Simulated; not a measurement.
# Charge states of Ga_Ca in CaO

Ga on a Ca site (Ga_Ca) in CaO (Fm3̄m), in a supercell of 54 atoms, by r²SCAN. Formation energies are given with chemical potentials of the pure elements. For Ca that is the Ca-rich limit. Other conditions shift all charge states alike, by an amount that depends on the compounds of Ga too. Each straight piece belongs to one charge state, whose charge is the slope; dots mark the transition levels.

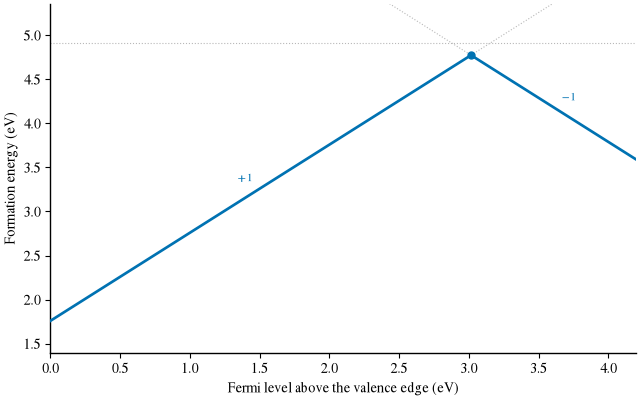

From the valence edge to the conduction edge the lowest charge state goes +1 → −1. The transition level is ε(+1/−1) = 3.02 eV, counted from the valence edge. 0 is never the lowest state: the defect goes from +1 straight to −1, which is called negative-U behaviour.

Charge states from +1 to −1 were run. Charged states carry corrections for the periodic images and the potential's zero, of up to 0.19 eV. The gap is 4.20 eV in r²SCAN, as a rule still less than the measured one. The chemical potential of Ga is that of the pure element; where a compound with the host's elements holds it more firmly, the true limit is lower, which raises all these energies alike and leaves the levels alone.

Unless a measurement is named, the values are calculated.

Wall times in the study that this comes from, which may hold more runs than are used here, all on 4 threads of Arm Neoverse V1, shared host:

| run | level | formula | atoms | charge | k-mesh | cutoff | runs | wall time |
| --- | --- | --- | --- | --- | --- | --- | --- | --- |
| relaxation of atoms | r2SCAN | Ca26GaO27 | 54 | -1 | 1×1×1 | 500 eV | 1 | 91 s |
| relaxation of atoms | r2SCAN, spin-polarised | Ca26GaO27 | 54 | 0 | 1×1×1 | 500 eV | 1 | 5.9 min |
| relaxation of atoms | r2SCAN | Ca26GaO27 | 54 | +1 | 1×1×1 | 500 eV | 1 | 77 s |
| SCF and bands | r2SCAN | CaO | 2 | 0 | 3×3×3 | 500 eV | 1 | 1 s |
| SCF, from a saved state | r2SCAN | Ca26GaO27 | 54 | -1 | 2×2×2 | 500 eV | 1 | 1.7 min |
| SCF, from a saved state | r2SCAN, spin-polarised | Ca26GaO27 | 54 | 0 | 2×2×2 | 500 eV | 2 | 3.9 to 4 min each |
| SCF and fields at the nuclei, from a saved state | r2SCAN, spin-polarised | Ca26GaO27 | 54 | 0 | 2×2×2 | 500 eV | 1 | 2.9 min |
| SCF, from a saved state | r2SCAN | Ca26GaO27 | 54 | +1 | 2×2×2 | 500 eV | 1 | 1.7 min |
| SCF and bands | r2SCAN | CaO | 2 | 0 | 6×6×6 | 500 eV | 1 | 1.3 s |
| place-levels (post-processing) | r2SCAN | Ca26GaO27 | 54 | 0 | – | – | 1 | 0.29 s |

Each time is that of one step. Some steps read the files of earlier runs, which need not all be listed here.
